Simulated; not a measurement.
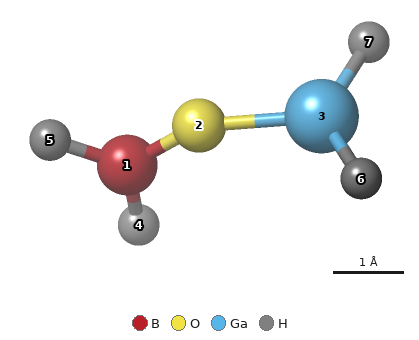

Figure 1. The structure as given in the input (ball-and-stick view, seen at a tilt; atoms are numbered from 1 in the order of the input). Sticks mark near contacts.

## Run report: GaBH$_{4}$O, molecular dynamics (part 1 of 2)

GaBH$_{4}$O, SMILES B[O][GaH2], computed with RKS r2SCAN/def2-SVP.

The geometry comes from this level: PBE0-D4/def2-TZVP. Figures and captions count atoms from 1; the log counts them from 0 in places.

**The input**
```yaml
crystal:
  periodic: [false, false, false]
  atoms:
    - {symbol: B, position_ang: [-1.124345, 0.110456, -0.970912]}
    - {symbol: O, position_ang: [-0.021343, 0.384361, -0.278027]}
    - {symbol: Ga, position_ang: [1.162236, -0.078716, 0.979488]}
    - {symbol: H, position_ang: [-1.742429, -0.908901, -0.772804]}
    - {symbol: H, position_ang: [-1.498472, 0.898475, -1.802533]}
    - {symbol: H, position_ang: [0.831910, 0.459530, 2.400664]}
    - {symbol: H, position_ang: [2.392435, -0.865204, 0.444123]}
basis:
  gaussian: {orbitals: def2-SVP}
hamiltonian: {xc: {name: r2SCAN}}
md: {timestep: 1 fs, n_steps: 20, ensemble: nve, temperature: 1500, initial_velocities: maxwell_boltzmann, seed: 685}
```

Launch command:
```bash
dft run in.yaml --threads 2 --pin off --events-out ev --progress --plain --max-ram 4352MiB
```

**Output**
```
Functional definition: r2SCAN
  name "r2SCAN"
  cite "Furness, Kaplan, Ning, Perdew & Sun, J. Phys. Chem. Lett. 11, 8208 (2020) doi:10.1021/acs.jpclett.0c02405"
  cite "Furness, Kaplan, Ning, Perdew & Sun, J. Phys. Chem. Lett. 11, 9248 (2020) doi:10.1021/acs.jpclett.0c03077"
  parent r2scan
  parameter k0 = 0.174
  parameter k1 = 0.065
  parameter a1 = 4.9479
  exchange = r2scan_x(k0 = k0, k1 = k1, a1 = a1)
  correlation = r2scan_c
884 factors; their error is unknown
mean field evaluation 1: about -55151.4528 eV, gradient 5.5e1 eV
mean field evaluation 2: about -55103.5056 eV, gradient 1.5e2 eV
mean field evaluation 4: about -55156.6949 eV, gradient 1.2e1 eV
mean field evaluation 8: about -55156.8826 eV, gradient 7.7e-2 eV
mean field -55156.85049016 eV, -2026.9768688574 hartree, gradient 4.6e-5 eV, S^2 0.000000; 0 other end points of the search recorded, 0 dependent functions left out
the calculation of the forces begins
reference -55156.85050216 eV, -2026.9768692983 hartree; 24, 24 occupied and 56, 56 virtual orbitals, 884 factors
md step     0: t =     0.00 fs  T =  1500.0 K  F+E_penalty+E_count = -55156.85049016 eV  E_kin = 0.969450 eV  conserved = -55155.88104017 eV  (24 SCF iters)
these checks for a lower state are left out or cut short: starts, cluster_reference, orbital_swaps, neighbouring_geometries, increment
884 factors; their error is unknown
mean field evaluation 16: about -55156.8124 eV, gradient 2.7e0 eV
mean field -55156.79732001 eV, -2026.9749148905 hartree, gradient 2.2e-5 eV, S^2 0.000000; 0 other end points of the search recorded, 0 dependent functions left out
[... from here on the field's lines of each further geometry are left out, up to the last ...]
md step     1: t =     1.00 fs  T =  1418.4 K  F+E_penalty+E_count = -55156.79732001 eV  E_kin = 0.916744 eV  conserved = -55155.88057597 eV  (27 SCF iters)
md step     2: t =     2.00 fs  T =  1216.9 K  F+E_penalty+E_count = -55156.66476123 eV  E_kin = 0.786487 eV  conserved = -55155.87827382 eV  (27 SCF iters)
md step     3: t =     3.00 fs  T =   952.5 K  F+E_penalty+E_count = -55156.49079817 eV  E_kin = 0.615625 eV  conserved = -55155.87517342 eV  (27 SCF iters)
md step     4: t =     4.00 fs  T =   700.3 K  F+E_penalty+E_count = -55156.32505130 eV  E_kin = 0.452604 eV  conserved = -55155.87244738 eV  (27 SCF iters)
md step     5: t =     5.00 fs  T =   525.0 K  F+E_penalty+E_count = -55156.21035085 eV  E_kin = 0.339321 eV  conserved = -55155.87103016 eV  (27 SCF iters)
md step     6: t =     6.00 fs  T =   459.5 K  F+E_penalty+E_count = -55156.16836522 eV  E_kin = 0.296979 eV  conserved = -55155.87138659 eV  (27 SCF iters)
md step     7: t =     7.00 fs  T =   495.8 K  F+E_penalty+E_count = -55156.19347422 eV  E_kin = 0.320441 eV  conserved = -55155.87303334 eV  (27 SCF iters)
md step     8: t =     8.00 fs  T =   596.7 K  F+E_penalty+E_count = -55156.26042763 eV  E_kin = 0.385641 eV  conserved = -55155.87478713 eV  (27 SCF iters)
md step     9: t =     9.00 fs  T =   721.3 K  F+E_penalty+E_count = -55156.34189772 eV  E_kin = 0.466199 eV  conserved = -55155.87569881 eV  (27 SCF iters)
md step    10: t =    10.00 fs  T =   845.5 K  F+E_penalty+E_count = -55156.42231380 eV  E_kin = 0.546441 eV  conserved = -55155.87587313 eV  (27 SCF iters)
md step    11: t =    11.00 fs  T =   960.3 K  F+E_penalty+E_count = -55156.49680706 eV  E_kin = 0.620668 eV  conserved = -55155.87613913 eV  (28 SCF iters)
md step    12: t =    12.00 fs  T =  1055.7 K  F+E_penalty+E_count = -55156.55925372 eV  E_kin = 0.682310 eV  conserved = -55155.87694391 eV  (28 SCF iters)
md step    13: t =    13.00 fs  T =  1112.2 K  F+E_penalty+E_count = -55156.59633584 eV  E_kin = 0.718794 eV  conserved = -55155.87754191 eV  (28 SCF iters)
md step    14: t =    14.00 fs  T =  1114.6 K  F+E_penalty+E_count = -55156.59759006 eV  E_kin = 0.720377 eV  conserved = -55155.87721303 eV  (28 SCF iters)
md step    15: t =    15.00 fs  T =  1066.7 K  F+E_penalty+E_count = -55156.56577664 eV  E_kin = 0.689403 eV  conserved = -55155.87637347 eV  (28 SCF iters)
md step    16: t =    16.00 fs  T =   985.5 K  F+E_penalty+E_count = -55156.51261534 eV  E_kin = 0.636947 eV  conserved = -55155.87566802 eV  (28 SCF iters)
md step    17: t =    17.00 fs  T =   890.0 K  F+E_penalty+E_count = -55156.45021482 eV  E_kin = 0.575182 eV  conserved = -55155.87503256 eV  (26 SCF iters)
md step    18: t =    18.00 fs  T =   798.5 K  F+E_penalty+E_count = -55156.39035907 eV  E_kin = 0.516067 eV  conserved = -55155.87429254 eV  (28 SCF iters)
md step    19: t =    19.00 fs  T =   730.2 K  F+E_penalty+E_count = -55156.34561655 eV  E_kin = 0.471926 eV  conserved = -55155.87369031 eV  (28 SCF iters)
the calculation of the forces begins
reference -55156.32570944 eV, -2026.9575835214 hartree; 24, 24 occupied and 56, 56 virtual orbitals, 884 factors
884 factors; their error is unknown
mean field -55156.32569735 eV, -2026.9575830773 hartree, gradient 2.0e-5 eV, S^2 0.000000; 1 other end points of the search recorded, 0 dependent functions left out
the calculation of the forces begins
reference -55156.32570944 eV, -2026.9575835214 hartree; 24, 24 occupied and 56, 56 virtual orbitals, 884 factors
md step    20: t =    20.00 fs  T =   699.6 K  F+E_penalty+E_count = -55156.32569735 eV  E_kin = 0.452154 eV  conserved = -55155.87354370 eV  (26 SCF iters)
```

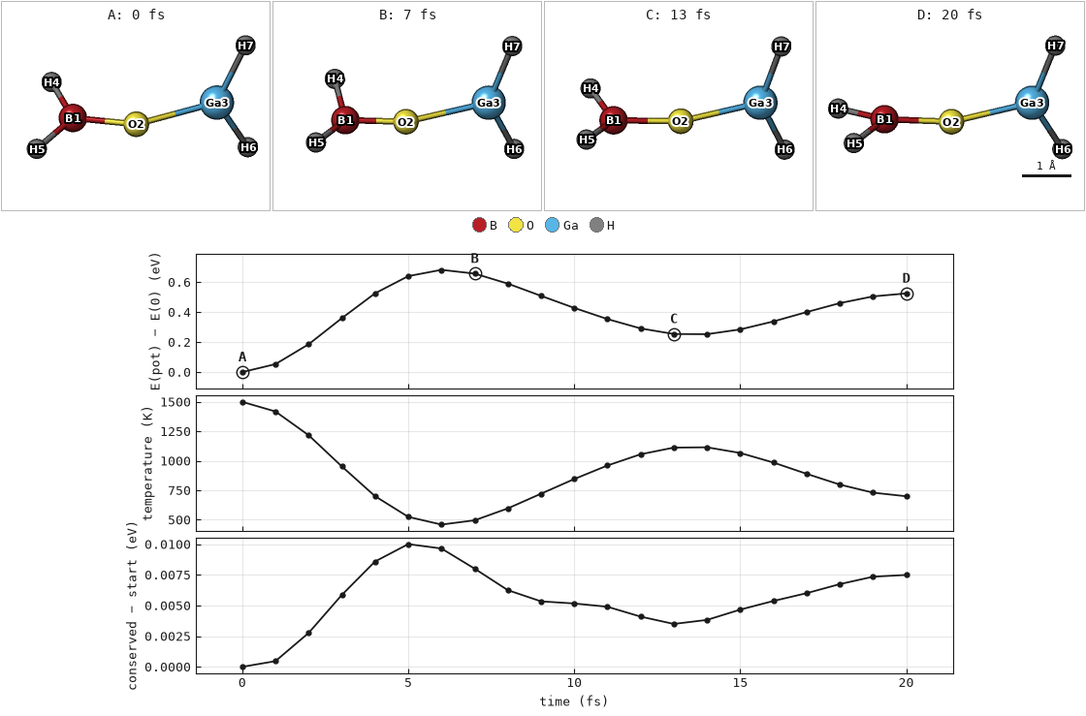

Figure 2. Frames of the molecular dynamics (ball-and-stick, seen at a tilt) above the curves, on which the letters mark them. The trajectory kept here has 21 frames over 20 fs. The temperature starts at 1500 K, ranges from 460 to 1500 K and averages 933 K over the second half. The potential energy ends 0.525 eV above its first value. The conserved quantity stays within 0.01 eV. After an unweighted best fit of the last frame on the first, the root-mean-square displacement is 0.28 Å, and H4 has moved furthest (0.53 Å).

```
Total energy: -55156.32570944 eV, -2026.9575835214 hartree
Atom 0 at    -1.119997     0.145994    -1.079047 Å, force    -0.588467     1.205488     0.371384 eV/Å
Atom 1 at    -0.096065     0.268315    -0.147364 Å, force    -3.146737    -0.549294    -2.761084 eV/Å
Atom 2 at     1.182841    -0.065739     0.976720 Å, force     0.964780    -0.232063     0.990027 eV/Å
Atom 3 at    -2.264526    -0.459154    -1.101202 Å, force     1.659184    -0.291785     0.950409 eV/Å
Atom 4 at    -1.247225     0.917020    -2.048636 Å, force     0.958034    -0.110210     0.374428 eV/Å
Atom 5 at     0.807312     0.453153     2.404139 Å, force     0.243416    -0.080965    -0.143743 eV/Å
Atom 6 at     2.401979    -0.763953     0.292348 Å, force    -0.090210     0.058829     0.218579 eV/Å
Dipole moment:     0.342818    -0.122431     0.275356 e Å
```

**Trajectory as extended XYZ (Å, eV, eV/Å), 21 frames, from step=0 to step=20**
```
7
Properties=species:S:1:pos:R:3:forces:R:3 step=0 time_fs=0.0 energy=-55156.85049 temperature=1500.0
B    -1.1243    0.1105   -0.9709   -0.1075   0.0195  -0.0989
O    -0.0213    0.3844   -0.2780    0.1711   0.0383   0.1104
Ga    1.1622   -0.0787    0.9795    0.1967  -0.0431   0.1858
H    -1.7424   -0.9089   -0.7728   -0.1318  -0.2240   0.0468
H    -1.4985    0.8985   -1.8025   -0.0767   0.1784  -0.1819
H     0.8319    0.4595    2.4007   -0.0004  -0.0063  -0.0630
H     2.3924   -0.8652    0.4441   -0.0515   0.0371   0.0009
7
Properties=species:S:1:pos:R:3:forces:R:3 step=1 time_fs=1.0 energy=-55156.79732 temperature=1418.4
B    -1.1162    0.1212   -0.9646   -0.7608   0.1171  -1.1229
O    -0.0366    0.3727   -0.2786    1.5438   0.4542   1.0333
Ga    1.1631   -0.0781    0.9791    0.0663  -0.0013   0.0726
H    -1.6832   -0.9033   -0.7430   -0.6474  -0.4798  -0.0570
H    -1.4406    0.9132   -1.8401   -0.1636  -0.1359   0.1333
H     0.8141    0.4618    2.3971    0.0387  -0.0215  -0.0942
H     2.3885   -0.8621    0.4245   -0.0771   0.0672   0.0349
7
Properties=species:S:1:pos:R:3:forces:R:3 step=2 time_fs=2.0 energy=-55156.66476 temperature=1216.9
B    -1.1088    0.1320   -0.9594   -1.5647   0.0461  -2.1582
O    -0.0510    0.3612   -0.2786    2.9720   0.8796   1.9941
Ga    1.1640   -0.0774    0.9787   -0.0511   0.0369  -0.0288
H    -1.6301   -0.9023   -0.7137   -1.0647  -0.6120  -0.1921
H    -1.3843    0.9266   -1.8763   -0.2726  -0.4068   0.4340
H     0.7967    0.4639    2.3927    0.0743  -0.0328  -0.1142
H     2.3839   -0.8584    0.4052   -0.0932   0.0890   0.0651
7
Properties=species:S:1:pos:R:3:forces:R:3 step=3 time_fs=3.0 energy=-55156.49080 temperature=952.5
B    -1.1028    0.1428   -0.9560   -2.3937  -0.2598  -3.0285
O    -0.0636    0.3504   -0.2774    4.2745   1.2591   2.8790
Ga    1.1649   -0.0768    0.9783   -0.1480   0.0698  -0.1105
H    -1.5872   -0.9072   -0.6862   -1.3395  -0.5438  -0.3686
H    -1.3306    0.9362   -1.9084   -0.4033  -0.5853   0.6564
H     0.7800    0.4656    2.3872    0.1055  -0.0395  -0.1179
H     2.3784   -0.8538    0.3865   -0.0955   0.0995   0.0900
7
Properties=species:S:1:pos:R:3:forces:R:3 step=4 time_fs=4.0 energy=-55156.32505 temperature=700.3
B    -1.0989    0.1534   -0.9554   -3.0272  -0.7389  -3.5726
O    -0.0736    0.3402   -0.2744    5.2120   1.5311   3.5360
Ga    1.1657   -0.0761    0.9779   -0.2187   0.0961  -0.1664
H    -1.5572   -0.9172   -0.6623   -1.4741  -0.2862  -0.5745
H    -1.2807    0.9401   -1.9343   -0.5431  -0.6577   0.7707
H     0.7643    0.4670    2.3805    0.1321  -0.0412  -0.1021
H     2.3719   -0.8483    0.3687   -0.0810   0.0968   0.1089
7
Properties=species:S:1:pos:R:3:forces:R:3 step=5 time_fs=5.0 energy=-55156.21035 temperature=525.0
B    -1.0977    0.1634   -0.9579   -3.2471  -1.2651  -3.6768
O    -0.0804    0.3310   -0.2693    5.5763   1.6574   3.8226
Ga    1.1665   -0.0754    0.9775   -0.2592   0.1137  -0.1918
H    -1.5412   -0.9300   -0.6439   -1.4979   0.0782  -0.7776
H    -1.2360    0.9377   -1.9527   -0.6779  -0.6271   0.7678
H     0.7499    0.4680    2.3729    0.1545  -0.0381  -0.0659
H     2.3647   -0.8418    0.3520   -0.0486   0.0810   0.1218
```

Run time: the run behind this (7 atoms in its input) took 73 s on 2 threads of Arm Neoverse N1. The host was shared with other jobs. The program was a development build.
